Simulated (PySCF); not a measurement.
**TPSS/def2-TZVPP (core potential) run of AgCl (silver chloride)**

Aim: the vertical ionisation energy of AgCl (silver chloride) at TPSS/def2-TZVPP (core potential), from 2 runs. The job is set up through a Python script.

The results are computed with PySCF 2.14.0.

1 further run of the same task is left out (set aside as unsound or not needed).

### Step 1. The system as given

AgCl has 2 atoms, charge 0, and is taken as a singlet. SMILES: `[Cl][Ag]`. The coordinates come from a PBE0-D4/def2-TZVP relaxation.

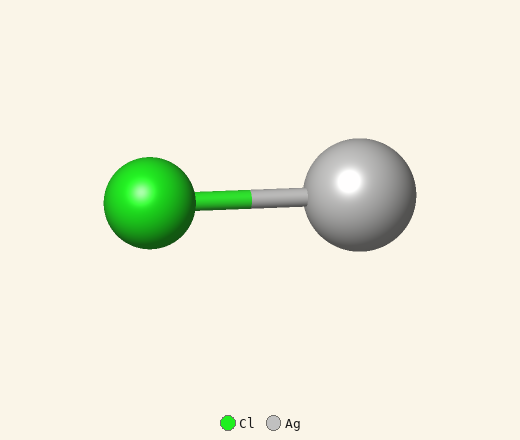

The structure, seen from a chosen angle (chlorine green, silver light grey).

### Step 2. A single-point energy at TPSS/def2-TZVPP (core potential)

calc.py

```python
from pyscf import gto, dft

molecule = gto.M(
    atom='Cl 0.987600 -0.377500 0.491000; Ag -0.958100 0.317400 -0.487000',
    max_memory=1860,
    ecp={'Ag': 'def2-svp'},
    basis='def2-tzvpp',
    spin=0,
    verbose=4,
)

mf = dft.RKS(molecule, xc='tpss')
mf.grids.level = 5
mf.conv_tol = 1e-10
mf.kernel()
if not mf.converged:
    mf = mf.newton().run(mf.mo_coeff, mf.mo_occ)

e_final = mf.e_tot
print('Final energy', e_final)
```

Started as:

```sh
$ OMP_NUM_THREADS=1 python calc.py
```

What it wrote:

```text
PySCF version 2.14.0

[INPUT] num. atoms = 2
[INPUT] num. electrons = 36
[INPUT] charge = 0
[INPUT] spin (= nelec alpha-beta = 2S) = 0
[INPUT] symmetry False subgroup None
[INPUT] Mole.unit = angstrom
[INPUT] Symbol           X                Y                Z      unit          X                Y                Z       unit  Magmom
[INPUT]  1 Cl     0.987600000000  -0.377500000000   0.491000000000 AA    1.866293520620  -0.713371612023   0.927855527161 Bohr   0.0
[INPUT]  2 Ag    -0.958100000000   0.317400000000  -0.487000000000 AA   -1.810546599946   0.599799071937  -0.920296622663 Bohr   0.0

nuclear repulsion = 74.774855629279
number of shells = 30
number of NR pGTOs = 144
number of NR cGTOs = 98
basis = def2-tzvpp
ecp = {'Ag': 'def2-svp'}

******** <class 'pyscf.dft.rks.RKS'> ********
method = RKS
initial guess = minao
damping factor = 0
level_shift factor = 0
DIIS = <class 'pyscf.scf.diis.CDIIS'>
diis_start_cycle = 1
diis_space = 8
diis_damp = 0
SCF conv_tol = 1e-10
SCF conv_tol_grad = None
SCF max_cycles = 50
direct_scf = True
direct_scf_tol = 1e-13
XC library pyscf.dft.libxc version 7.0.0
    S. Lehtola, C. Steigemann, M. J.T. Oliveira, and M. A.L. Marques.,  SoftwareX 7, 1–5 (2018)
XC functionals = tpss
    J. Tao, J. P. Perdew, V. N. Staroverov, and G. E. Scuseria.,  Phys. Rev. Lett. 91, 146401 (2003)
    J. Tao, J. P. Perdew, V. N. Staroverov, and G. E. Scuseria.,  Phys. Rev. Lett. 91, 146401 (2003)
radial grids:
    Treutler-Ahlrichs [JCP 102, 346 (1995); DOI:10.1063/1.469408] (M4) radial grids

becke partition: Becke, JCP 88, 2547 (1988); DOI:10.1063/1.454033
pruning grids: <function nwchem_prune>
grids dens level: 5
symmetrized grids: False
atomic radii adjust function: <function treutler_atomic_radii_adjust>
small_rho_cutoff = 0
Set gradient conv threshold to 1e-05
Initial guess from minao.
tot grids = 91240
init E= -596.54548788205
  HOMO = -0.67398997009786  LUMO = -0.65392580434723  gap/eV = 0.54597
cycle= 1 E= -605.172325795555  delta_E= -8.63  |g|= 3.56  |ddm|= 5.71
  HOMO = 0.167257691673118  LUMO = 0.220591642025188  gap/eV = 1.45129
cycle= 2 E= -580.562453217172  delta_E= 24.6  |g|= 7.07  |ddm|= 16.3

WARN: HOMO -0.371302303135126 == LUMO -0.371301744223329

cycle= 3 E= -604.859347203093  delta_E= -24.3  |g|= 2.68  |ddm|= 16.4
  HOMO = -0.587923550986085  LUMO = -0.29815298273617  gap/eV = 7.88506
cycle= 4 E= -606.720365137158  delta_E= -1.86  |g|=  1.5  |ddm|= 5.04
  HOMO = -0.209622768943817  LUMO = -0.130901534991507  gap/eV = 2.14211
cycle= 5 E= -607.132736193041  delta_E= -0.412  |g|= 0.577  |ddm|= 1.78
  HOMO = -0.236936388678206  LUMO = -0.143994415212142  gap/eV = 2.52908
cycle= 6 E= -607.197155084978  delta_E= -0.0644  |g|= 0.0634  |ddm|= 0.623
  HOMO = -0.230811112764657  LUMO = -0.140432215673434  gap/eV = 2.45934
cycle= 7 E= -607.197686433779  delta_E= -0.000531  |g|= 0.0355  |ddm|= 0.12
  HOMO = -0.234148039165366  LUMO = -0.141152244007891  gap/eV = 2.53054
cycle= 8 E= -607.197955498204  delta_E= -0.000269  |g|= 0.00621  |ddm|= 0.0413
  HOMO = -0.233553007428738  LUMO = -0.141203630410501  gap/eV = 2.51295
cycle= 9 E= -607.197964749352  delta_E= -9.25e-06  |g|= 0.00191  |ddm|= 0.00664
  HOMO = -0.233543331213938  LUMO = -0.141178206221949  gap/eV = 2.51338
cycle= 10 E= -607.197965306824  delta_E= -5.57e-07  |g|= 0.000382  |ddm|= 0.00123
  HOMO = -0.233556419912954  LUMO = -0.141232085966246  gap/eV = 2.51227
cycle= 11 E= -607.19796534588  delta_E= -3.91e-08  |g|= 0.000113  |ddm|= 0.000671
  HOMO = -0.233555311979652  LUMO = -0.14122758815559  gap/eV = 2.51237
cycle= 12 E= -607.197965348588  delta_E= -2.71e-09  |g|= 1.02e-05  |ddm|= 9.88e-05
  HOMO = -0.233555327377854  LUMO = -0.141225685387461  gap/eV = 2.51242
cycle= 13 E= -607.197965348615  delta_E= -2.67e-11  |g|= 2.61e-06  |ddm|= 1.91e-05
  HOMO = -0.233554465789465  LUMO = -0.141225942618325  gap/eV = 2.51239
Extra cycle  E= -607.197965348604  delta_E= 1.03e-11  |g|= 6.22e-06  |ddm|= 1.26e-05
converged SCF energy = -607.197965348604
Final energy -607.1979653486043
```

It took 22 s on 1 thread of Arm Neoverse V1, shared host; peak memory 0.52 GiB.

### Step 3. The doublet cation, same level

calc.py

```python
from pyscf import gto, dft

mol = gto.M(
    atom='''
Cl       0.987600      -0.377500       0.491000
Ag      -0.958100       0.317400      -0.487000
''',
    charge=1,
    ecp={'Ag': 'def2-svp'},
    basis='def2-tzvpp',
    verbose=4,
    max_memory=1860,
    spin=1,
)

calc0 = dft.UKS(mol)
calc0.xc = 'tpss'
calc0.grids.level = 5
calc0.conv_tol = 1e-10
calc0.kernel()
if not calc0.converged:
    calc0 = calc0.newton().run(calc0.mo_coeff, calc0.mo_occ)

etot = calc0.e_tot
print(f'total energy: {etot:.8f} hartree')
```

Started as:

```sh
$ OMP_NUM_THREADS=1 python calc.py
```

What it wrote:

```text
PySCF version 2.14.0

[INPUT] num. atoms = 2
[INPUT] num. electrons = 35
[INPUT] charge = 1
[INPUT] spin (= nelec alpha-beta = 2S) = 1
[INPUT] symmetry False subgroup None
[INPUT] Mole.unit = angstrom
[INPUT] Symbol           X                Y                Z      unit          X                Y                Z       unit  Magmom
[INPUT]  1 Cl     0.987600000000  -0.377500000000   0.491000000000 AA    1.866293520620  -0.713371612023   0.927855527161 Bohr   0.0
[INPUT]  2 Ag    -0.958100000000   0.317400000000  -0.487000000000 AA   -1.810546599946   0.599799071937  -0.920296622663 Bohr   0.0

nuclear repulsion = 74.774855629279
number of shells = 30
number of NR pGTOs = 144
number of NR cGTOs = 98
basis = def2-tzvpp
ecp = {'Ag': 'def2-svp'}

[... 34 lines left out ...]
WARN: beta  nocc = 17  HOMO -0.67399034457532 >= LUMO -0.673989970097867
[... 1 line left out ...]
WARN: HOMO -0.673989970097852 >= LUMO -0.673989970097867
[... 12 lines left out ...]
WARN: beta  nocc = 17  HOMO -0.469003305495916 >= LUMO -0.468829465662226
[... 1 line left out ...]
WARN: HOMO -0.469003305495916 >= LUMO -0.468829465662226
[... 58 lines left out ...]
converged SCF energy = -606.83251554267  <S^2> = 0.75356573  2S+1 = 2.0035626
total energy: -606.83251554 hartree
```

It took 76 s on 1 thread of Arm Neoverse V1, shared host; peak memory 0.52 GiB.

### Step 4. Results

At TPSS/def2-TZVPP (core potential):

| quantity | value |
| --- | --- |
| singlet AgCl: total energy | -607.19797 Eh |
| singlet AgCl: dipole moment | 5.14 D |
| singlet AgCl: HOMO energy | -6.36 eV |
| singlet AgCl: LUMO energy | -3.84 eV |
| singlet AgCl: HOMO–LUMO gap | 2.51 eV |
| doublet cation: total energy | -606.83252 Eh |
| doublet cation: HOMO energy (highest over α and β) | -14.03 eV |
| doublet cation: LUMO energy (lowest over α and β) | -13.57 eV |
| doublet cation: ⟨S²⟩ | 0.754 |
| vertical ionisation energy (to the doublet cation) | 9.944 eV |

What this shows: Removing an electron at fixed nuclei costs 9.94 eV (229 kcal/mol). The negative HOMO energy of the first species, 6.36 eV, lies 3.59 eV below that difference.
